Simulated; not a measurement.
**HfO2 (P2_1/c): Sc_Hf, q = −1**

Wanted: the geometry of Sc_Hf at charge −1 in HfO2 (P2_1/c), and the states that it brings. We take a cell of 96 host atoms with 1 Hf taken out and 1 Sc put in.

Method: plane-wave PAW DFT, r2SCAN; relaxation and single points of a defect supercell at fixed charge in a uniform background.

## 1. Starting point

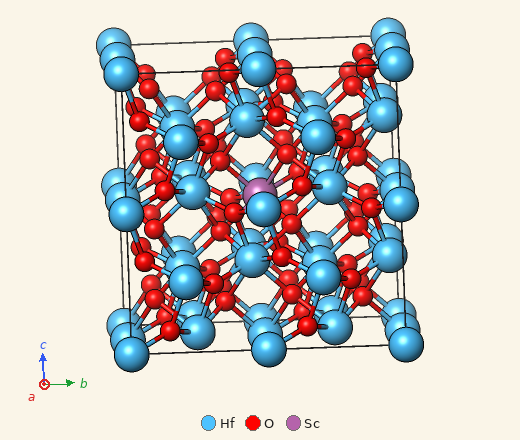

Start, viewed slightly off an axis; hafnium blue, oxygen red, scandium purple. Bonds to atoms that aren't drawn are left out. Some periodic images of atoms are drawn too.

The cell holds 96 atoms: 31 Hf, 64 O and 1 Sc. Cell: a = 10.229 Å, b = 10.363 Å, c = 10.593 Å, α = 90.0°, β = 99.5°, γ = 90.0°. It derives from HfO2 (space group P2_1/c). Nearest the centre at fractional (0.638, 0.521, 0.604): Sc88 at 0.00 Å, O93 at 2.04 Å, O22 at 2.05 Å, O68 at 2.14 Å, O84 at 2.14 Å, O91 at 2.16 Å, O53 at 2.24 Å, O90 at 2.25 Å. The cell carries charge −1.

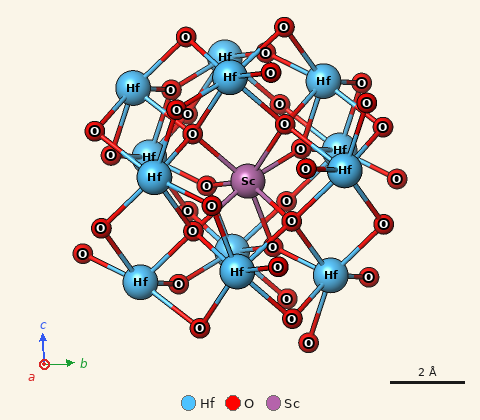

The atoms within 5 Å of the centre.

The host's dielectric constants go in as inputs: principal values (4.68, 5.06, 5.10) for the electrons alone, principal values (15.30, 19.46, 21.76) with the ions, computed on the host (DFPT, PBEsol, on the r2SCAN cell), and a cell off the functional's own equilibrium shifts the ionic part.

The cell's shortest repeat is 10.2 Å.

## 2. Relaxing the atoms, r2SCAN

Each atom starts 0.05 Å or so off its site in a random direction. Forces are taken at one point at (¼, ¼, ¼). The cell holds 1 electron more than the neutral one, with a uniform background that keeps it neutral on the whole.

The input, qm1.relax/input.yaml:

```yaml
crystal:
  lattice:
    - [5.11472524, 0.0, 0.00439096]
    - [0.0, 5.18131434, 0.0]
    - [-0.8752188, 0.0, 5.22383757]
  atoms:
    - { symbol: Hf, position: [0.27617734, 0.45817284, 0.70826142] }
    - { symbol: Hf, position: [0.72382266, 0.95817284, 0.79173858] }
    - { symbol: Hf, position: [0.72382266, 0.54182716, 0.29173858] }
    - { symbol: Hf, position: [0.27617734, 0.04182716, 0.20826142] }
    - { symbol: O, position: [0.44799697, 0.74237157, 0.97842192] }
    - { symbol: O, position: [0.55200303, 0.24237157, 0.52157808] }
    - { symbol: O, position: [0.55200303, 0.25762843, 0.02157808] }
    - { symbol: O, position: [0.44799697, 0.75762843, 0.47842192] }
    - { symbol: O, position: [0.06994267, 0.33347536, 0.34426322] }
    - { symbol: O, position: [0.93005733, 0.83347536, 0.15573678] }
    - { symbol: O, position: [0.93005733, 0.66652464, 0.65573678] }
    - { symbol: O, position: [0.06994267, 0.16652464, 0.84426322] }
  supercell: [2, 2, 2]
  defects: [{ substitution: { at: 87, symbol: Sc } }]
total_charge: -1
basis:
  ecutwfc: 500
  xc_grid: 2
hamiltonian:
  xc: r2scan
  pseudopotentials: { kind: paw, paw: { folder: soft_1 } }
kpoints:
  mp_grid: { grid: [1, 1, 1], shift: [0.25, 0.25, 0.25] }
scf:
  occupations: { method: fixed }
  max_iter: 80
output:
  forces: true
  charged_corrections:
    epsilon: [[5.04, 0.0, 0.14], [0.0, 5.06, 0.0], [0.14, 0.0, 4.74]]
    static_epsilon: [[21.35, 0.0, 1.58], [0.0, 19.46, 0.0], [1.58, 0.0, 15.71]]
relax:
  f_tol: 0.02
  max_steps: 80
  random_displacement: { amplitude: 0.05, seed: 2803 }
checkpoint:
  write: "../qm1.relax.run"
  compress: false
  write_wavefunctions: true
  write_every: 100000
```

Run with:

```
> dft run input.yaml --threads 32 --pin off --max-ram 56524MiB --backend cuda --events-out ev --progress --plain --runs-dir out --max-vram 78GiB
```

Numbers of over 12 decimals in the logs are rounded to 6 here.

The log of the run:

```text
[... repeated set-up lines and file paths are left out, and long positions are rounded to six places ...]
Engine: dft, aarch64-unknown-linux-gnu
Pseudopotentials: kind: paw
Pseudopotential: Hf, paw, valence charge 26, recommended cutoff 500 eV (meta_gga), soft_1/Hf.paw
Pseudopotential: O, paw, valence charge 6, recommended cutoff 500 eV (meta_gga), soft_1/O.paw
Pseudopotential: Sc, paw, valence charge 11, recommended cutoff 500 eV (meta_gga), soft_1/Sc.paw
Functional definition: r2SCAN
  parameter k0 = 0.174
  parameter k1 = 0.065
  parameter a1 = 4.9479
  exchange = r2scan_x(k0 = k0, k1 = k1, a1 = a1)
  correlation = r2scan_c
[...]
Crystal: 96 atoms, lattice volume = 1107.655 Å³
Basis set: ecut = 500 eV, 28081 PW (Γ), exchange–correlation on 150×160×160 points (8 copies of the dense FFT grid, shifted against one another)
Bands: 722, of which v1, the nominal top of the filled ones, is band 601 counted from 1 (600 counted from 0)
Symmetry: 1 space group operations
k-points: 1
Non-local potential: Hf, projectors of the file, l = 0: 3, l = 1: 2, l = 2: 2, l = 3: 3
Non-local potential: O, projectors of the file, l = 0: 2, l = 1: 2, l = 2: 1
Non-local potential: Sc, projectors of the file, l = 0: 3, l = 1: 2, l = 2: 3, l = 3: 1
PAW form: soft (Blöchl's): semilocal exchange-correlation on the pseudo side does not see the compensation charge
PAW frozen core: Hf, regenerated for the run's functional (the file was generated under x = pbe(κ = 0.804, μ = 0.219515), c = pbe(β = 0.066725))
PAW frozen core: O, regenerated for the run's functional (the file was generated under x = pbe(κ = 0.804, μ = 0.219515), c = pbe(β = 0.066725))
PAW frozen core: Sc, regenerated for the run's functional (the file was generated under x = pbe(κ = 0.804, μ = 0.219515), c = pbe(β = 0.066725))
PAW one-centre angular grid: Hf, 974 points (default); XC on 224 Gauss nodes
PAW one-centre angular grid: O, 302 points (default); XC on 160 Gauss nodes
PAW one-centre angular grid: Sc, 590 points (default); XC on 224 Gauss nodes
Initial density: superposition of atomic densities (chi_scale 0.1, normalization cell, long waves kept (reshape's long-wave potential 0.30 eV rms))
Initial wavefunctions: pseudopotential atomic-orbital guess
[...]
Functional: x = r2scan, c = r2scan; τ floored in thin density (d = 2e-4 eV/Å³)
SCF iter   1: F=—  HF=-526465.136018 eV  |F-HF|=—  |Δ(HF+E_count)|=         —  Δρ=8.60e-2  dr2=6.37e1  dr2_τ=5.25e0  ethr=3.10e-3  ⟨swp⟩=4.0  Hψ=1941  notcnv=0  defer=117
preconditioner: auto → Resta (q_TF=auto, 2.766 Å⁻¹)  ε∞=4.6  [insulator: Δε(μ)=3.362 eV  Ē_g=19.970 eV  n_scr=410 (ndim 8)  ℏωp=37.6 eV  f_vac=0.008  ε∞_Penn≈4.6]
SCF iter   2: F=—  HF=-526459.273261 eV  |F-HF|=—  |Δ(HF+E_count)|=    5.86e0  Δρ=4.36e-2  dr2=1.80e1  dr2_τ=1.23e0  ethr=3.10e-3  ⟨swp⟩=2.0  Hψ=1408  notcnv=0  defer=117
[...]
SCF iter  11: F=-526458.018654 eV  HF=-526458.018654 eV  |F-HF|=1.30e-7  |Δ(HF+E_count)|=   6.57e-7  Δρ=1.10e-5  dr2=9.96e-7  dr2_τ=1.25e-7  ethr=8.32e-10  ⟨swp⟩=4.0  Hψ=2417  notcnv=0
SCF 1 converged in 11 iterations: F = -526458.018654 eV  dr2 = 9.96e-7
  greatest PAW one-centre occupation: 0.999 electrons in one spin orbital (limit 2), on the Hf atom at site 51 (counted from 0), in its partial waves of l = 3
relax step   1: F+E_penalty+E_count = -526458.01865355 eV  Δ(F+E_penalty+E_count) = +0.000e0 eV  max|allowed force component| = 2.342e0 eV/Å  Δτ_max = 0.0000 Å  (11 SCF iters, dr2 threshold 1.00e-5 eV, accepted)
[... the SCF cycles and remarks between the steps are left out from here to the last step ...]
relax step   2: F+E_penalty+E_count = -526459.48760329 eV  Δ(F+E_penalty+E_count) = -1.469e0 eV  max|allowed force component| = 1.197e0 eV/Å  Δτ_max = 0.1241 Å  (7 SCF iters, dr2 threshold 1.00e-4 eV, accepted)
relax step   3: F+E_penalty+E_count = -526460.40166953 eV  Δ(F+E_penalty+E_count) = -9.141e-1 eV  max|allowed force component| = 4.385e-1 eV/Å  Δτ_max = 0.0662 Å  (6 SCF iters, dr2 threshold 8.96e-5 eV, accepted)
relax step   4: F+E_penalty+E_count = -526460.57182908 eV  Δ(F+E_penalty+E_count) = -1.702e-1 eV  max|allowed force component| = 1.990e-1 eV/Å  Δτ_max = 0.0387 Å  (6 SCF iters, dr2 threshold 2.58e-5 eV, accepted)
relax step   5: F+E_penalty+E_count = -526460.57700652 eV  Δ(F+E_penalty+E_count) = -5.177e-3 eV  max|allowed force component| = 2.541e-2 eV/Å  Δτ_max = 0.0192 Å  (5 SCF iters, dr2 threshold 5.31e-6 eV, accepted)
[...]
SCF 6 converged in 6 iterations: F = -526460.577333 eV  dr2 = 4.98e-8
relax step   6: F+E_penalty+E_count = -526460.57733272 eV  Δ(F+E_penalty+E_count) = -3.262e-4 eV  max|allowed force component| = 8.082e-3 eV/Å  Δτ_max = 0.0044 Å  (6 SCF iters, accepted)
[...]
SCF 7 converged in 2 iterations: F = -526460.577333 eV  dr2 = 2.02e-8
[...]
SCF converged after 2 iterations
[...]
- { symbol: Hf, position: [0.363615, 0.769776, 0.646018] }
    - { symbol: Hf, position: [0.137675, 0.520826, 0.603447] }
    - { symbol: O, position: [0.223473, 0.871320, 0.989027] }
    - { symbol: O, position: [0.275491, 0.620873, 0.760681] }
    - { symbol: O, position: [0.275050, 0.629067, 0.510366] }
    - { symbol: O, position: [0.223507, 0.878585, 0.738891] }
    - { symbol: O, position: [0.034751, 0.666842, 0.671699] }
    - { symbol: O, position: [0.463674, 0.918149, 0.577921] }
    - { symbol: O, position: [0.464407, 0.833452, 0.828528] }
    - { symbol: O, position: [0.035053, 0.583100, 0.921674] }
    - { symbol: Hf, position: [0.638215, 0.229116, 0.354595] }
    - { symbol: Hf, position: [0.859394, 0.479842, 0.397294] }
    - { symbol: Hf, position: [0.861237, 0.271863, 0.145874] }
    - { symbol: Hf, position: [0.637624, 0.021159, 0.103473] }
    - { symbol: O, position: [0.725694, 0.368298, 0.488224] }
    - { symbol: O, position: [0.775484, 0.121341, 0.260798] }
    - { symbol: O, position: [0.775647, 0.129408, 0.010521] }
    - { symbol: O, position: [0.722804, 0.379157, 0.238878] }
    - { symbol: O, position: [0.534540, 0.166926, 0.171281] }
    - { symbol: O, position: [0.964511, 0.416725, 0.077243] }
    - { symbol: O, position: [0.963968, 0.333596, 0.327474] }
    - { symbol: O, position: [0.534194, 0.083392, 0.421842] }
    - { symbol: Hf, position: [0.638496, 0.230410, 0.853260] }
    - { symbol: Hf, position: [0.860196, 0.479504, 0.893844] }
    - { symbol: Hf, position: [0.859695, 0.272583, 0.645587] }
    - { symbol: Hf, position: [0.637711, 0.020855, 0.604156] }
    - { symbol: O, position: [0.723163, 0.371633, 0.989809] }
    - { symbol: O, position: [0.775754, 0.120557, 0.760695] }
    - { symbol: O, position: [0.775482, 0.127469, 0.511077] }
    - { symbol: O, position: [0.725550, 0.377179, 0.741424] }
    - { symbol: O, position: [0.534741, 0.166921, 0.671861] }
    - { symbol: O, position: [0.965127, 0.416955, 0.578079] }
    - { symbol: O, position: [0.966274, 0.334354, 0.827336] }
    - { symbol: O, position: [0.534819, 0.082975, 0.921404] }
    - { symbol: Hf, position: [0.637370, 0.727253, 0.355508] }
    - { symbol: Hf, position: [0.860902, 0.978371, 0.396084] }
    - { symbol: Hf, position: [0.860486, 0.770931, 0.145333] }
    - { symbol: Hf, position: [0.637483, 0.521378, 0.103961] }
    - { symbol: O, position: [0.722169, 0.871250, 0.489092] }
    - { symbol: O, position: [0.774934, 0.621124, 0.259640] }
    - { symbol: O, position: [0.775190, 0.628429, 0.010788] }
    - { symbol: O, position: [0.723490, 0.879204, 0.238761] }
    - { symbol: O, position: [0.534446, 0.667747, 0.171076] }
    - { symbol: O, position: [0.964434, 0.916784, 0.077673] }
    - { symbol: O, position: [0.964276, 0.833121, 0.327231] }
    - { symbol: O, position: [0.533171, 0.583692, 0.419200] }
    - { symbol: Hf, position: [0.637378, 0.727263, 0.851539] }
    - { symbol: Hf, position: [0.861158, 0.978415, 0.895138] }
    - { symbol: Hf, position: [0.859229, 0.767940, 0.644986] }
    - { symbol: Sc, position: [0.635515, 0.519892, 0.602635] }
    - { symbol: O, position: [0.723643, 0.870998, 0.988593] }
    - { symbol: O, position: [0.778981, 0.623490, 0.762852] }
    - { symbol: O, position: [0.777687, 0.629908, 0.508057] }
    - { symbol: O, position: [0.723445, 0.879142, 0.738793] }
    - { symbol: O, position: [0.534741, 0.668821, 0.672466] }
    - { symbol: O, position: [0.964042, 0.915574, 0.577262] }
    - { symbol: O, position: [0.965234, 0.833994, 0.827484] }
    - { symbol: O, position: [0.534266, 0.582598, 0.921948] }
```

The job ended after 11 s (1 × NVIDIA GB200 with 32 threads of Arm Neoverse V2, shared host; peak memory 2.6 GiB).

The steps of the relaxation:

| step | energy less that of the first step (eV) | largest force component (eV/Å) |
| --- | --- | --- |
| 1 | 0.0000 | 2.3423 |
| 2 | -1.4689 | 1.1971 |
| 3 | -2.3830 | 0.4385 |
| 4 | -2.5532 | 0.1990 |
| 5 | -2.5584 | 0.0254 |
| 6 | -2.5587 | 0.0081 |

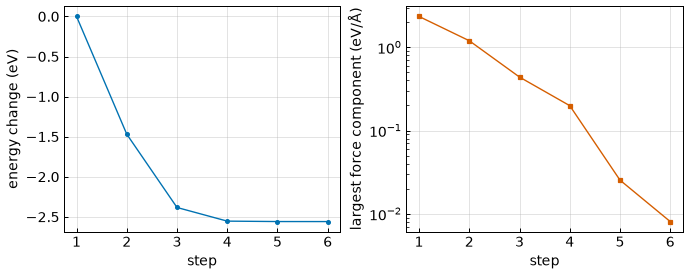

Energy and largest force along the relaxation.

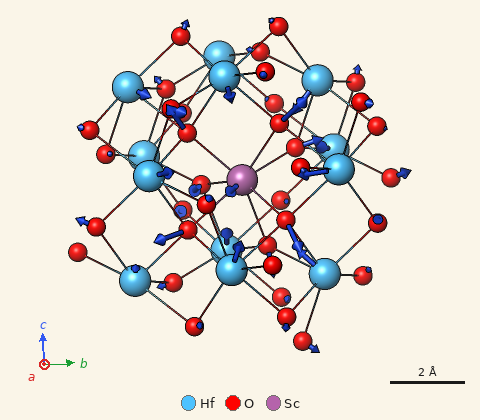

Displacements in the relaxation from the typed sites near the centre, exaggerated, the mean shift taken out; the longest in the cell stands for 0.05 Å.

The atoms that moved most (Å, from the sites as typed, ahead of the random displacement, the mean shift of all atoms taken out):

| atom | dx | dy | dz | length |
| --- | --- | --- | --- | --- |
| O90 | 0.033 | 0.024 | 0.025 | 0.048 |
| O53 | 0.025 | -0.030 | -0.007 | 0.040 |
| O91 | 0.028 | 0.011 | -0.025 | 0.039 |
| Hf87 | -0.020 | -0.031 | -0.006 | 0.037 |
| O68 | 0.018 | -0.017 | 0.027 | 0.036 |
| O22 | -0.028 | -0.007 | -0.009 | 0.031 |
| Hf85 | 0.003 | -0.019 | -0.024 | 0.030 |
| Hf50 | -0.022 | 0.008 | 0.018 | 0.030 |

The largest force component ends at 0.0081 eV/Å, within the tolerance of 0.02 eV/Å. The energy fell by 2.56 eV, counted from the randomly displaced start.

Neighbours of Sc88 at the end:

| atom | distance (Å) |
| --- | --- |
| O22 | 2.060 |
| O93 | 2.060 |
| O84 | 2.154 |
| O68 | 2.180 |
| O91 | 2.213 |
| O53 | 2.270 |
| O90 | 2.317 |
| Hf2 | 3.263 |

## 3. Single point on the relaxed structure

The relaxed structure is kept and the sampling changed to a 2×2×2 shifted mesh. This run also reports how far each state near the gap is spread.

The sampling is now a 2×2×2 shifted mesh.

The input, qm1.point/input.yaml:

```yaml
crystal:
  checkpoint: "../qm1.relax.run"
  host: checkpoint
total_charge: -1
basis:
  ecutwfc: 500
  xc_grid: 2
hamiltonian:
  xc: r2scan
  pseudopotentials: { kind: paw, paw: { folder: soft_1 } }
kpoints:
  mp_grid: { grid: [2, 2, 2], shift: [0.5, 0.5, 0.5] }
scf:
  occupations: { method: fermi_dirac, width: 0.01 }
  max_iter: 80
output:
  forces: true
  eigenvalues: true
  charged_corrections:
    epsilon: [[5.04, 0.0, 0.14], [0.0, 5.06, 0.0], [0.14, 0.0, 4.74]]
    static_epsilon: [[21.35, 0.0, 1.58], [0.0, 19.46, 0.0], [1.58, 0.0, 15.71]]
    defect_position: [0.638089, 0.520914, 0.604131]
  eigenstates: { localisation: true }
  populations: true
  band_densities: [{ bands: [v1, v1] }, { bands: [c1, c1] }]
  write_density: true
  write_potential: true
  volumetric_format: npy
  elf: true
checkpoint:
  read: "../qm1.relax.run"
  write: "../qm1.point.run"
  compress: false
  write_wavefunctions: false
  write_every: 100000
```

The log of the run:

```text
crystal.checkpoint: the structure is that of <dir>, a `relax` run, at its step 6: its result, under r2scan at a charge of -1 e; 96 atoms read, 0 with a starting moment; crystal.structure_sha256 for th [...]
[...]
Crystal: 96 atoms, lattice volume = 1107.655 Å³
Basis set: ecut = 500 eV, 28081 PW (Γ), exchange–correlation on 150×160×160 points (8 copies of the dense FFT grid, shifted against one another)
Bands: 722, of which v1, the nominal top of the filled ones, is band 601 counted from 1 (600 counted from 0)
[...]
SCF iter   2: F=—  HF=-526460.569085 eV  |F-HF|=—  |Δ(HF+E_count)|=   5.48e-3  Δρ=1.82e-5  dr2=1.97e-6  dr2_τ=1.39e-7  ethr=7.02e-10  ⟨swp⟩=2.0  Hψ=4158  notcnv=0
[...]
SCF iter   4: F=-526460.569085 eV  HF=-526460.569085 eV  |F-HF|=5.47e-9  |Δ(HF+E_count)|=   1.75e-9  Δρ=1.67e-6  dr2=2.03e-8  dr2_τ=1.71e-9  ethr=8.32e-12  ⟨swp⟩=10.2  Hψ=28263  notcnv=0
SCF 1 converged in 4 iterations: F = -526460.569085 eV  dr2 = 2.03e-8
[...]
SCF converged after 4 iterations
[...]
--- Löwdin populations: 96 sites ---
[...]
spilling = 0.002735 (of n_electrons = 1202.000000)
--- Band densities, each state counted as filled ---
[...]
```

Elapsed: 6.3 s, on 1 × NVIDIA GB200 with 32 threads; peak memory 3.8 GiB; 69 s of CPU time.

The column dr2 measures how far the density is from self-consistency, as an energy; F and HF (Harris–Foulkes) agree once it is small.

Under r2SCAN at a 2×2×2 shifted mesh the largest force component on this structure is 0.01 eV/Å.

States next to the filling edge at the first k-point, on the run's own zero (eigenstates.tsv). The participation number counts the atoms that a state is spread over, of 96; bands count from 0.

| spin | band | energy (eV) | occupation | participation | largest share on | share |
| --- | --- | --- | --- | --- | --- | --- |
| both | 595 | 11.998 | 2.00 | 41.0 | O93 | 0.07 |
| both | 596 | 12.008 | 2.00 | 45.7 | O93 | 0.05 |
| both | 597 | 12.091 | 2.00 | 56.6 | O22 | 0.04 |
| both | 598 | 12.129 | 2.00 | 37.8 | O93 | 0.06 |
| both | 599 | 12.309 | 2.00 | 25.3 | O94 | 0.06 |
| both | 600 | 12.360 | 2.00 | 24.4 | O93 | 0.08 |
| both | 601 | 17.206 | 0.00 | 64.4 | Hf4 | 0.03 |
| both | 602 | 17.268 | 0.00 | 67.2 | Sc88 | 0.03 |
| both | 603 | 17.393 | 0.00 | 68.7 | Sc88 | 0.03 |
| both | 604 | 17.541 | 0.00 | 59.8 | Hf4 | 0.03 |
| both | 605 | 17.564 | 0.00 | 59.6 | Hf15 | 0.04 |

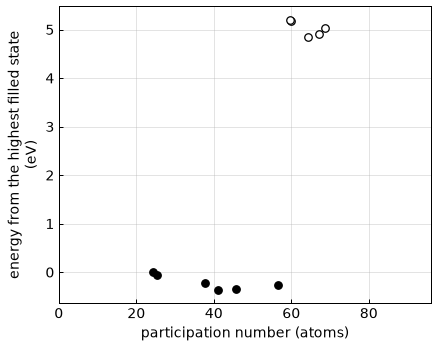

States next to the filling edge at the first k-point: energy against spread. Filled marks are occupied, open marks empty.

Under r2SCAN at the first k-point of a 2×2×2 shifted mesh, the highest filled state is spread over 24 of 96 atoms, and the lowest empty one, 4.85 eV above it, is spread over 64 of 96 atoms.

From the caveats of place-levels on the r2SCAN run of this state at a 2×2×2 shifted mesh, each cut to its opening words:

- charge −1: it parts from the run at its places by a charge that spreads by about 4.1 Å along one vector (1.8 Å or more is wide), by its potential at epsilon [[5.04, 0, [...]

## 4. Outcome

| Quantity | Value |
| --- | --- |
| charge | −1 |
| total moment | none, the run has no spin polarisation |
| energy gained in the first finished relaxation of this state as set up | 2.56 eV, from the randomly displaced start |
| largest displacement from the ideal sites | 0.05 Å |
| neighbours of Sc88 | O 2.06, O 2.06, O 2.15, O 2.18, O 2.21, O 2.27, O 2.32 Å |
| move of Sc88 off its site | 0.02 Å |
| highest filled state at the first k-point | spread over 24 of 96 atoms |
| lowest empty state at the first k-point | 4.85 eV above it, spread over 64 of 96 atoms |

**Reading.** At charge −1 the cell relaxes by 2.56 eV from its start (a figure that depends in part on that start) in its first finished relaxation; after the last one (r2SCAN) atoms stand up to 0.05 Å from the ideal sites; at the first k-point the highest filled state is spread over 24 of 96 atoms and the lowest empty one lies 4.85 eV above it. place-levels (r2SCAN) holds charge −1 at 0 μB, and puts (0/−1) at 0.05 eV above the valence top, with a gap of 4.60 eV. The energy fell by 2.559 eV from the randomly displaced start; against the sites as typed, O90 ends farthest off, by 0.05 Å, once the mean shift is taken out. Against a neutral run at the same places, place-levels reads the difference in charge as wide (4.15 Å where it is widest against the cell, wide from 1.79 Å); the carrier so read can be that of either run. What this leaves open: r2SCAN makes the gap too small and tends to spread out bound carriers; spin–orbit coupling, which can matter with heavy atoms, is left out.

[Logs are printed without paths, hosts, clocks, repeated set-up lines and the standing remarks that a program may print on its own settings, such as how far it seeks lower states.]

[Hosts, paths, dates, database ids (printed as entryN), source tags and the programs' standing remarks are cut or masked in the printed files.]

[A defect's name tells the site on which it was built; relaxed atoms can leave that site.]

[For some hosts the program warned that the k-mesh of the response run may be too coarse for force constants and the static dielectric constant; such warnings are not shown here.]
